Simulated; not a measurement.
**Sn2SeS (model structure) sheet: optical absorption**

A sheet has no bulk dielectric constant, so the results for Sn2SeS (model structure) are given per area. The cell was made here by substitution or stacking, whether or not such a phase is known.

Main program and level: unnamed code; DFT, PBE, plane-wave PAW, default files, scalar-relativistic, independent-particle optical response without local fields.

## 1. Set-up

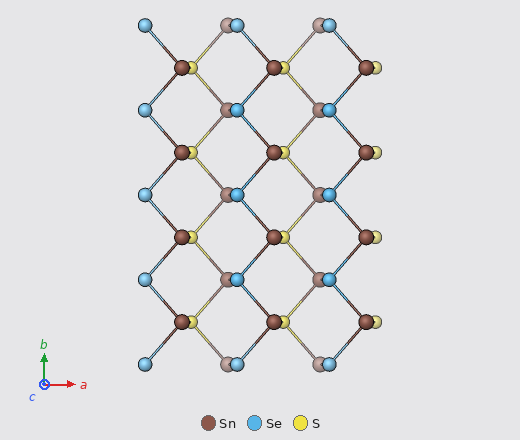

The starting structure, seen from above (tin brown, selenium blue, sulfur yellow). 2×3×1 cells are drawn. Some periodic images of atoms are drawn too.

The cell holds 4 atoms: 2 Sn, 1 Se and 1 S. Cell: a = 4.454 Å, b = 4.097 Å, c = 29.813 Å, α = 90.0°, β = 90.0°, γ = 90.0°. The S of the upper face replaced by Se in a single layer of SnS. Vacuum lies along c. The height across the vacuum is the one that the program set for its solve, not the one typed.

Coordinates:

```cif
data_structure
_symmetry_space_group_name_H-M 'P 1'
_symmetry_Int_Tables_number 1
_cell_length_a 4.4539
_cell_length_b 4.0973
_cell_length_c 29.8127
_cell_angle_alpha 90.000
_cell_angle_beta 90.000
_cell_angle_gamma 90.000
_cell_volume 544.05
loop_
_atom_site_label
_atom_site_type_symbol
_atom_site_fract_x
_atom_site_fract_y
_atom_site_fract_z
_atom_site_occupancy
Sn1 Sn 0.00000 0.00000 0.36783 1
Sn2 Sn 0.50000 0.50000 0.26698 1
Se3 Se 0.59910 0.50000 0.35632 1
S4 S 0.09910 0.00000 0.27849 1
```

## 2. Relaxation

Spectra hang on bond lengths, so the cell is first brought to its minimum.

This step: DFT, PBE, plane-wave PAW, default files, scalar-relativistic, relaxation.

input.yaml reads:

```yaml
crystal:
  lattice:
    - [4.45389549, 0.0, 0.0]
    - [0.0, 4.09729611, 0.0]
    - [0.0, 0.0, 18.92544]
  atoms:
    - { symbol: Sn, position: [0.0, 0.0, 0.57942667] }
    - { symbol: Sn, position: [0.5, 0.5, 0.42057333] }
    - { symbol: Se, position: [0.5991, 0.5, 0.56130328] }
    - { symbol: S, position: [0.0991, 0.0, 0.43869672] }
  periodic: [true, true, false]
kpoints:
  mp_grid: { grid: [6, 7, 1] }
scf:
  occupations: { method: fermi_dirac, width: 0.05 }
hamiltonian:
  xc: pbe
  pseudopotentials: { kind: paw }
output:
  forces: true
  stress: true
relax:
  f_tol: 0.02
  max_steps: 50
  cell: {}
```

Run with:

```
dft run input.yaml --threads 4 --pin off --max-ram 8192MiB --backend cpu --events-out ev --progress --plain --runs-dir out
```

Numbers of over 12 decimals in the logs are rounded to 6 here.

Output:

```text
Warning: crystal.periodic: the lattice vector that does not repeat stood 0.000° off the slab's normal, 18.925 Å along it as the deck builds it. The run solves the slab on a vector along the normal, 29.813 Å long, with every atom where it was (on the deck's vector they left 15.92 Å outside them, and the widest stretch free of ions among them is 2.32 Å). A fractional position that the run reports is one of the run's ce [...]
crystal.periodic: the lattice vector that does not repeat stood 0.000° off the slab's normal, 18.925 Å along it as the deck builds it. The run solves the slab on a vector along the normal, 29.813 Å long, with every atom where it was (on the deck's vector they left 15.92 Å outside them, and the widest stretch free of ions among them is 2.32 Å). A fractional position that the run reports is one of the run's cell, which [...]
Engine: dft, x86_64-unknown-linux-gnu
Pseudopotentials: kind: paw
Pseudopotential: Sn, paw, valence charge 14, recommended cutoff 420 eV (normal), Sn.paw
Pseudopotential: Se, paw, valence charge 16, recommended cutoff 420 eV (normal), Se.paw
Pseudopotential: S, paw, valence charge 6, recommended cutoff 420 eV (normal), S.paw
Functional definition: PBE
  parameter kappa = 0.804
  parameter beta = 0.066725
  exchange = pbe_x(kappa = kappa, mu = beta*pi^2/3)
  correlation = pbe_c(beta = beta)
Crystal: 4 atoms, lattice volume = 544.051 Å³
Basis set: ecut = 420 eV, 10665 PW (Γ), exchange–correlation on 60×60×400 points (8 copies of the dense FFT grid, shifted against one another)
Bands: 30, of which v1, the nominal top of the filled ones, is band 25 counted from 1 (24 counted from 0)
Symmetry: 2 space group operations
Space group: Pm (ITA 6), of the structure as read, at distance tolerance 8.2e-5 Å
k-points: 16 of 42 (time reversal used)
Non-local potential: Sn, projectors of the file, l = 0: 2, l = 1: 2, l = 2: 2, l = 3: 2
Non-local potential: Se, projectors of the file, l = 0: 2, l = 1: 2, l = 2: 3, l = 3: 1
Non-local potential: S, projectors of the file, l = 0: 2, l = 1: 2, l = 2: 2
PAW form: soft (Blöchl's): semilocal exchange-correlation on the pseudo side does not see the compensation charge
PAW one-centre angular grid: Sn, 590 points (default); XC on 64 Gauss nodes
PAW one-centre angular grid: Se, 590 points (default); XC on 64 Gauss nodes
PAW one-centre angular grid: S, 110 points (default); XC on 64 Gauss nodes
Initial density: superposition of atomic densities (neutral atoms: chi_scale 0, normalization atom), corrected by the library's trained network
Initial wavefunctions: pseudopotential atomic-orbital guess
Functional: x = pbe(κ = 0.804, μ = 0.219515), c = pbe(β = 0.066725)
SCF iter   1: F=—  HF=-18421.082532 eV  |F-HF|=—  |Δ(HF+E_count)|=         —  Δρ=9.46e-4  dr2=1.78e-2  ethr=1.77e-3  ⟨swp⟩=11.3  Hψ=2862  notcnv=0
preconditioner: auto → Resta (q_TF=auto, 1.833 Å⁻¹)  ε∞=1.8  [insulator: Δε(μ)=1.497 eV  Ē_g=8.131 eV  σ=0.050 eV  W_gap=1.00  n_scr=56 (ndim 8)  ℏωp=7.1 eV  f_vac=0.760  D(μ)=0.00/eV (n_scr^D=0)  ε∞_Penn≈1.8  vacuum switching on, ρ_ref=4.8e-3 e/Å³]
SCF iter   2: F=—  HF=-18421.079460 eV  |F-HF|=—  |Δ(HF+E_count)|=   3.07e-3  Δρ=6.92e-4  dr2=2.08e-2  ethr=3.56e-5  ⟨swp⟩=3.8  Hψ=1272  notcnv=0  defer=4
SCF iter   3: F=—  HF=-18421.077314 eV  |F-HF|=—  |Δ(HF+E_count)|=   2.15e-3  Δρ=3.02e-4  dr2=2.68e-3  ethr=3.56e-5  ⟨swp⟩=2.3  Hψ=625  notcnv=0  defer=4
SCF iter   4: F=—  HF=-18421.077251 eV  |F-HF|=—  |Δ(HF+E_count)|=   6.33e-5  Δρ=1.55e-4  dr2=1.90e-4  ethr=5.36e-6  ⟨swp⟩=2.8  Hψ=672  notcnv=0  defer=4
SCF iter   5: F=—  HF=-18421.077359 eV  |F-HF|=—  |Δ(HF+E_count)|=   1.08e-4  Δρ=6.02e-5  dr2=2.68e-5  ethr=3.81e-7  ⟨swp⟩=2.9  Hψ=879  notcnv=0  defer=4
SCF iter   6: F=—  HF=-18421.077396 eV  |F-HF|=—  |Δ(HF+E_count)|=   3.76e-5  Δρ=2.00e-5  dr2=3.13e-6  ethr=5.36e-8  ⟨swp⟩=2.8  Hψ=863  notcnv=0  defer=4
SCF iter   7: F=—  HF=-18421.077398 eV  |F-HF|=—  |Δ(HF+E_count)|=   1.68e-6  Δρ=5.30e-6  dr2=1.61e-7  ethr=6.26e-9  ⟨swp⟩=3.7  Hψ=959  notcnv=0  defer=4
SCF iter   8: F=-18421.077398 eV  HF=-18421.077398 eV  |F-HF|=3.78e-8  |Δ(HF+E_count)|=   3.52e-7  Δρ=1.95e-6  dr2=2.77e-8  ethr=2.00e-10  ⟨swp⟩=6.5  Hψ=2002  notcnv=0
SCF 1 converged in 8 iterations: F = -18421.077398 eV  dr2 = 2.77e-8
  greatest PAW one-centre occupation: 1.000 electrons in one spin orbital (limit 2), on the Se atom at site 2 (counted from 0), in its partial waves of l = 2
relax step   1: F+E_penalty+E_count = -18421.07739827 eV  Δ(F+E_penalty+E_count) = +0.000e0 eV  max|allowed force component| = 5.084e-1 eV/Å  Δτ_max = 0.0000 Å  P = +0.612 N/m  Ω = 544.051 Å³  fix = [c, alpha, beta]  reactions: c +0.000 N/m; beta +0.000 N/m/rad  (8 SCF iters, dr2 threshold 1.00e-7 eV, accepted)
Crystal: 4 atoms, lattice volume = 548.590 Å³
Basis set: ecut = 420 eV, 10753 PW (Γ), exchange–correlation on 60×60×400 points (8 copies of the dense FFT grid, shifted against one another)
Initial density: handed on by an earlier stage of this run
Initial wavefunctions: those handed on with the density
iter 1 solved again at ethr=2.52e-4 eV; its pass at ethr=3.10e-3 eV (dr2=1.26e-1 eV) is discarded
SCF iter   1: F=—  HF=-18421.140823 eV  |F-HF|=—  |Δ(HF+E_count)|=         —  Δρ=2.20e-3  dr2=1.25e-1  ethr=2.52e-4  ⟨swp⟩=2.2  Hψ=3284  notcnv=0
preconditioner: auto → Resta (q_TF=auto, 1.830 Å⁻¹)  ε∞=1.8  [insulator: Δε(μ)=1.206 eV  Ē_g=8.154 eV  σ=0.050 eV  W_gap=1.00  n_scr=56 (ndim 8)  ℏωp=7.1 eV  f_vac=0.765  D(μ)=0.00/eV (n_scr^D=0)  ε∞_Penn≈1.8  vacuum switching on, ρ_ref=4.8e-3 e/Å³]
SCF iter   2: F=—  HF=-18421.153485 eV  |F-HF|=—  |Δ(HF+E_count)|=   1.27e-2  Δρ=2.22e-3  dr2=2.51e-1  ethr=2.50e-4  ⟨swp⟩=5.1  Hψ=978  notcnv=0
SCF iter   3: F=—  HF=-18421.126013 eV  |F-HF|=—  |Δ(HF+E_count)|=   2.75e-2  Δρ=1.09e-3  dr2=5.91e-3  ethr=2.50e-4  ⟨swp⟩=3.8  Hψ=834  notcnv=0  defer=4
SCF iter   4: F=—  HF=-18421.125485 eV  |F-HF|=—  |Δ(HF+E_count)|=   5.28e-4  Δρ=1.82e-4  dr2=4.47e-4  ethr=1.18e-5  ⟨swp⟩=3.4  Hψ=881  notcnv=0  defer=3
SCF iter   5: F=—  HF=-18421.125456 eV  |F-HF|=—  |Δ(HF+E_count)|=   2.81e-5  Δρ=7.11e-5  dr2=3.53e-5  ethr=8.95e-7  ⟨swp⟩=3.1  Hψ=847  notcnv=0  defer=3
SCF iter   6: F=—  HF=-18421.125507 eV  |F-HF|=—  |Δ(HF+E_count)|=   5.08e-5  Δρ=2.26e-5  dr2=4.73e-6  ethr=7.06e-8  ⟨swp⟩=3.6  Hψ=965  notcnv=0  defer=3
SCF iter   7: F=-18421.125508 eV  HF=-18421.125508 eV  |F-HF|=4.49e-8  |Δ(HF+E_count)|=   3.68e-7  Δρ=7.34e-6  dr2=3.30e-7  ethr=8.00e-10  ⟨swp⟩=5.2  Hψ=2627  notcnv=0
SCF 2 converged in 7 iterations: F = -18421.125508 eV  dr2 = 3.30e-7
[...]
SCF iter   2: F=—  HF=-18421.150252 eV  |F-HF|=—  |Δ(HF+E_count)|=   5.73e-4  Δρ=1.24e-3  dr2=6.54e-2  ethr=9.10e-5  ⟨swp⟩=4.8  Hψ=887  notcnv=0
SCF iter   3: F=—  HF=-18421.143663 eV  |F-HF|=—  |Δ(HF+E_count)|=   6.59e-3  Δρ=7.37e-4  dr2=6.65e-3  ethr=9.10e-5  ⟨swp⟩=3.8  Hψ=810  notcnv=0
SCF iter   4: F=—  HF=-18421.142716 eV  |F-HF|=—  |Δ(HF+E_count)|=   9.46e-4  Δρ=2.51e-4  dr2=3.05e-4  ethr=1.33e-5  ⟨swp⟩=2.4  Hψ=700  notcnv=0
SCF iter   5: F=—  HF=-18421.142682 eV  |F-HF|=—  |Δ(HF+E_count)|=   3.40e-5  Δρ=6.72e-5  dr2=2.30e-5  ethr=6.10e-7  ⟨swp⟩=3.4  Hψ=911  notcnv=0
SCF iter   6: F=—  HF=-18421.142689 eV  |F-HF|=—  |Δ(HF+E_count)|=   6.95e-6  Δρ=1.93e-5  dr2=1.51e-6  ethr=4.60e-8  ⟨swp⟩=3.1  Hψ=904  notcnv=0
SCF iter   7: F=-18421.142690 eV  HF=-18421.142690 eV  |F-HF|=2.55e-8  |Δ(HF+E_count)|=   9.73e-7  Δρ=4.63e-6  dr2=1.24e-7  ethr=8.00e-10  ⟨swp⟩=7.1  Hψ=2215  notcnv=0
SCF 3 converged in 7 iterations: F = -18421.142690 eV  dr2 = 1.24e-7
relax step   3: F+E_penalty+E_count = -18421.14269002 eV  Δ(F+E_penalty+E_count) = -1.718e-2 eV  max|allowed force component| = 1.392e-1 eV/Å  Δτ_max = 0.1023 Å  P = +0.147 N/m  Ω = 550.953 Å³  energy of the carried Pulay correction = -2.188e-4 eV  fix = [c, alpha, beta]  reactions: c +0.000 N/m; beta +0.000 N/m/rad  (7 SCF iters, dr2 threshold 4.00e-7 eV, accepted)
[...]
relax step   4: F+E_penalty+E_count = -18421.14968615 eV  Δ(F+E_penalty+E_count) = -6.996e-3 eV  max|allowed force component| = 4.169e-2 eV/Å  Δτ_max = 0.0474 Å  P = +0.041 N/m  Ω = 551.165 Å³  energy of the carried Pulay correction = -2.255e-4 eV  fix = [c, alpha, beta]  reactions: c +0.000 N/m; beta +0.000 N/m/rad  (6 SCF iters, dr2 threshold 4.00e-7 eV, accepted)
[...]
relax step   5: F+E_penalty+E_count = -18421.15081896 eV  Δ(F+E_penalty+E_count) = -1.133e-3 eV  max|allowed force component| = 2.050e-2 eV/Å  Δτ_max = 0.0149 Å  P = +0.056 N/m  Ω = 550.830 Å³  energy of the carried Pulay correction = -2.150e-4 eV  fix = [c, alpha, beta]  reactions: c -0.000 N/m; beta +0.000 N/m/rad  (6 SCF iters, dr2 threshold 1.09e-7 eV, accepted)
[...]
relax step   6: F+E_penalty+E_count = -18421.15166256 eV  Δ(F+E_penalty+E_count) = -8.436e-4 eV  max|allowed force component| = 1.749e-2 eV/Å  Δτ_max = 0.0167 Å  P = +0.010 N/m  Ω = 551.066 Å³  energy of the carried Pulay correction = -2.224e-4 eV  fix = [c, alpha, beta]  reactions: c -0.000 N/m; beta +0.000 N/m/rad  (7 SCF iters, dr2 threshold 3.16e-8 eV, accepted)
[...]
relax step   7: F+E_penalty+E_count = -18421.15200221 eV  Δ(F+E_penalty+E_count) = -3.397e-4 eV  max|allowed force component| = 1.344e-2 eV/Å  Δτ_max = 0.0055 Å  P = -0.022 N/m  Ω = 550.958 Å³  energy of the carried Pulay correction = -2.190e-4 eV  fix = [c, alpha, beta]  reactions: c +0.000 N/m; beta +0.000 N/m/rad  (7 SCF iters, dr2 threshold 7.42e-9 eV, accepted)
[...]
relax step   8: F+E_penalty+E_count = -18421.15230934 eV  Δ(F+E_penalty+E_count) = -3.071e-4 eV  max|allowed force component| = 9.251e-3 eV/Å  Δτ_max = 0.0081 Å  P = -0.035 N/m  Ω = 550.227 Å³  energy of the carried Pulay correction = -1.960e-4 eV  fix = [c, alpha, beta]  reactions: c +0.000 N/m; beta +0.000 N/m/rad  (7 SCF iters, dr2 threshold 4.77e-9 eV, accepted)
Initial wavefunctions: pseudopotential atomic-orbital guess (no wavefunctions were taken with the density)
iter 1 solved again at ethr=6.42e-7 eV; its pass at ethr=3.10e-3 eV (dr2=3.21e-4 eV) is discarded
SCF iter   1: F=—  HF=-18421.147983 eV  |F-HF|=—  |Δ(HF+E_count)|=         —  Δρ=1.04e-4  dr2=1.35e-6  ethr=6.42e-7  ⟨swp⟩=6.0  Hψ=4758  notcnv=0
preconditioner: auto → Resta (q_TF=auto, 1.829 Å⁻¹)  ε∞=1.8  [insulator: Δε(μ)=1.301 eV  Ē_g=8.136 eV  σ=0.050 eV  W_gap=1.00  n_scr=56 (ndim 8)  ℏωp=7.1 eV  f_vac=0.765  D(μ)=0.00/eV (n_scr^D=0)  ε∞_Penn≈1.8  vacuum switching on, ρ_ref=4.8e-3 e/Å³]
SCF iter   2: F=—  HF=-18421.150943 eV  |F-HF|=—  |Δ(HF+E_count)|=   2.96e-3  Δρ=5.20e-5  dr2=3.55e-7  ethr=2.69e-9  ⟨swp⟩=3.9  Hψ=1110  notcnv=0
SCF iter   3: F=—  HF=-18421.152462 eV  |F-HF|=—  |Δ(HF+E_count)|=   1.52e-3  Δρ=5.80e-6  dr2=3.87e-7  ethr=7.10e-10  ⟨swp⟩=3.6  Hψ=808  notcnv=0
SCF iter   4: F=—  HF=-18421.152499 eV  |F-HF|=—  |Δ(HF+E_count)|=   3.73e-5  Δρ=2.52e-6  dr2=1.21e-7  ethr=7.10e-10  ⟨swp⟩=2.7  Hψ=616  notcnv=0
SCF iter   5: F=—  HF=-18421.152510 eV  |F-HF|=—  |Δ(HF+E_count)|=   1.12e-5  Δρ=7.83e-7  dr2=2.78e-9  ethr=2.42e-10  ⟨swp⟩=2.3  Hψ=594  notcnv=0
SCF iter   6: F=—  HF=-18421.152513 eV  |F-HF|=—  |Δ(HF+E_count)|=   2.53e-6  Δρ=2.12e-7  dr2=2.98e-10  ethr=5.57e-12  ⟨swp⟩=3.1  Hψ=878  notcnv=0
SCF iter   7: F=—  HF=-18421.152513 eV  |F-HF|=—  |Δ(HF+E_count)|=   2.22e-7  Δρ=5.60e-8  dr2=3.02e-11  ethr=1.00e-12  ⟨swp⟩=3.3  Hψ=910  notcnv=0
SCF iter   8: F=-18421.152513 eV  HF=-18421.152513 eV  |F-HF|=2.51e-10  |Δ(HF+E_count)|=   1.60e-8  Δρ=1.69e-8  dr2=2.77e-12  ethr=1.00e-12  ⟨swp⟩=9.1  Hψ=2766  notcnv=0
SCF 9 converged in 8 iterations: F = -18421.152513 eV  dr2 = 2.77e-12
relax step   9: F+E_penalty+E_count = -18421.15251287 eV  Δ(F+E_penalty+E_count) = -2.035e-4 eV  max|allowed force component| = 9.187e-3 eV/Å  Δτ_max = 0.0000 Å  P = -0.036 N/m  Ω = 550.227 Å³  fix = [c, alpha, beta]  reactions: c +0.000 N/m; beta +0.000 N/m/rad  stress off target by 3.75e-2 N/m on what of the cell is left free  SCF on the basis re-selected at this cell (its energy is not comparable with the rows above)  (8 SCF iters)
basis re-selected at this cell: Δ(F+E_penalty+E_count) = -2.035e-4 eV, ΔP = -0.000 N/m vs the last step (what re-selecting the basis moved, of the pressure what is left beyond the Pulay correction that the steps carried, after the strain that the cell walked since its last selection, with what the two solves' SCF thresholds leave and, on support functions, any second-order correction that the steps lacked; it is no m [...]
SCF converged after 8 iterations
Free energy (F): -18421.152513 eV
Harris-Foulkes:  -18421.152513 eV  (|F-HF|=2.51e-10)
Internal energy: -18421.152513 eV  (E = F + TS)
E sigma→0 (E₀):  -18421.152513 eV
Entropy (-TS):   -0.000000 eV (-0.000 meV/atom)
Fermi energy:    -3.962986 eV
--- Per-component energies (eV) ---
  E_band       = -1219.641855
  E_kinetic    = 593.816106
  E_local      = -76346.070659  (includes V_loc(G=0)·N_el)
  E_nonlocal   = -632.888615
  E_hartree    = 38014.382079
  E_xc         = -966.637278
  E_vxc        = -376.964213  (∫ρ·V_xc dr)
  E_paw        = -10777.925332  (= ΣΔE_a)
  E_vpaw       = -486.298189  (= ΣTr[D̂ρ^β])
  E_aug_tail   = -0.000588  (compensation charges beyond the density's cutoff)
  E_ewald      = 31694.171774
  E_smearing   = -0.000000  (= −TS)
  E_closure    = -0.000000  (closes the sum)
  Σ components = -18421.152513   (vs F -18421.152513, Δ=0.00e0)
--- Forces (eV/Å), atoms counted from 1 ---
  atom   1  Sn     0.00521488     0.00000000     0.00611103
  atom   2  Sn    -0.00191774     0.00000000    -0.00918607
  atom   3  Se    -0.00124195    -0.00000000     0.00171140
  atom   4  S     -0.00205512    -0.00000000     0.00136536
  max |Σ_I F_I| component: 1.72e-6 eV/Å
--- 2D stress c σ (N/m, compression-positive) ---
       -0.037501      -0.000000      -0.000000
       -0.000000      -0.034367      -0.000000
       -0.000000      -0.000000      -0.000000
  P = ½ c Tr σ = -0.0359 N/m
--- Relaxed structure (8 steps of the walk, 8 accepted, 1 SCFs on fresh bases) ---
  F+E_penalty+E_count = -18421.15251287 eV   max|allowed force component| = 9.187e-3 eV/Å   (the final SCF, on the basis selected at the relaxed cell)
  cell:  # Å, volume = 550.2269 Å³
    - [4.413349, 0.0, 0]
    - [0.0, 4.181881, 0.0]
    - [0, 0.0, 29.812739]
  atoms:
    - { symbol: Sn, position: [0.029911, 0.0, 0.363352] }
    - { symbol: Sn, position: [0.493080, 0.500000, 0.269510] }
    - { symbol: Se, position: [0.584101, 0.500000, 0.359898] }
    - { symbol: S, position: [0.091108, 0.0, 0.276861] }
```

Elapsed: 38 s, on 4 threads of Intel Xeon Platinum 8488C (Sapphire Rapids), shared host; peak memory 0.96 GiB; 2.4 min of CPU time.

With the open boundary the program solves in a cell lengthened to 29.8 Å along the normal; volumes below are of that cell.

Relaxation path:

```csv
step,energy less that of the first step (eV),largest force component (eV/Å),volume (Å³)
1,0.0000,0.5084,544.05
2,-0.0481,0.3326,548.59
3,-0.0653,0.1392,550.95
4,-0.0723,0.0417,551.16
5,-0.0734,0.0205,550.83
6,-0.0743,0.0175,551.07
7,-0.0746,0.0134,550.96
8,-0.0749,0.0093,550.23
9*,-0.0751,0.0092,550.23
```

Relaxation steps marked * repeat the geometry before them on a plane-wave basis chosen anew for their cell, so energy and pressure can jump there.

The run keeps the 2 symmetry operations that it works with, so distortions that break them were not tested.

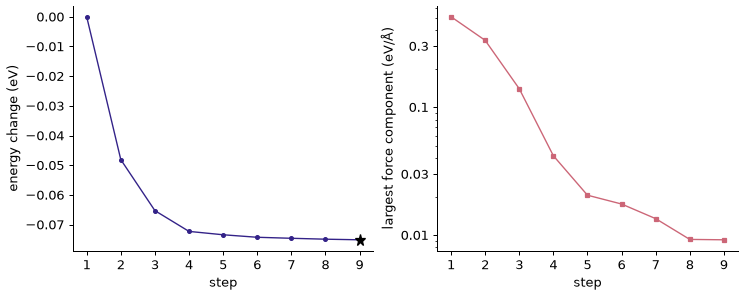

Energy and largest force along the relaxation. Stars mark steps on a basis chosen anew.

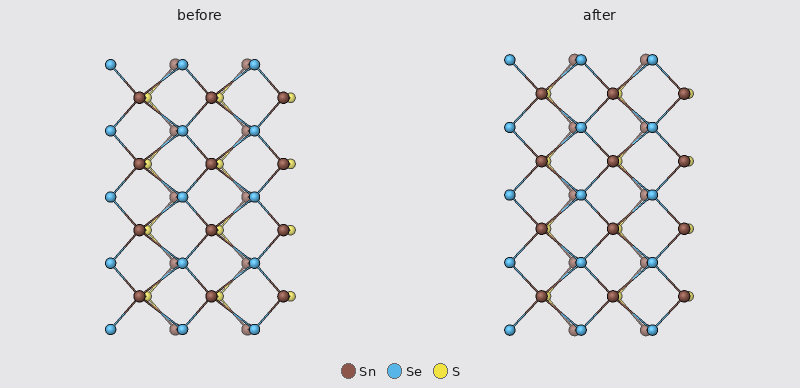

Before and after, at one scale.

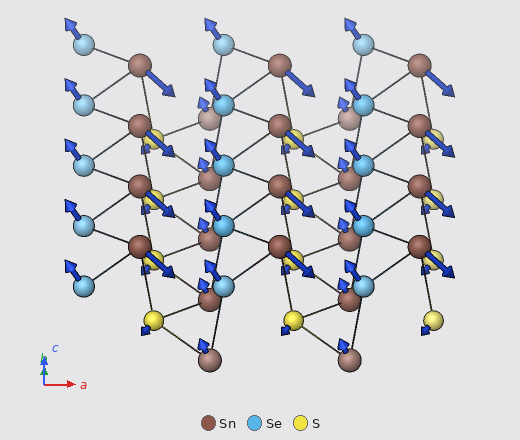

Displacements in the relaxation, exaggerated, measured against the changing cell; the longest in the cell stands for 0.19 Å. 2×3×1 cells are drawn. Some periodic images of atoms are drawn too.

```csv
cell as run,before,after,change
a (Å),4.454,4.413,-0.9 %
b (Å),4.097,4.182,+2.1 %
```

The atoms that moved most (Å, along periodic axes as changes of fractional coordinates times the final cell, across vacuum about the mean position):

```csv
atom,dx,dy,dz,length
Sn1,0.132,0.000,-0.133,0.188
Se3,-0.066,0.000,0.107,0.126
Sn2,-0.031,0.000,0.075,0.081
S4,-0.035,0.000,-0.049,0.060
```

The relaxed structure:

```xyz
4
Lattice="4.4133 0.0000 0.0000 0.0000 4.1819 0.0000 0.0000 0.0000 29.8127" Properties=species:S:1:pos:R:3
Sn    0.1320    0.0000   10.8325
Sn    2.1761    2.0909    8.0348
Se    2.5778    2.0909   10.7296
S     0.4021    0.0000    8.2540
```

The relaxation ends with a largest force component of 0.0092 eV/Å.

(Continued in part 2 of 2.)

[Logs are printed without paths, hosts, clocks, repeated set-up lines and the standing remarks that a program may print on its own settings, such as how far it seeks lower states.]

[Hosts, paths, dates, database ids (printed as entryN), source tags and the programs' standing remarks are cut or masked in the printed files.]
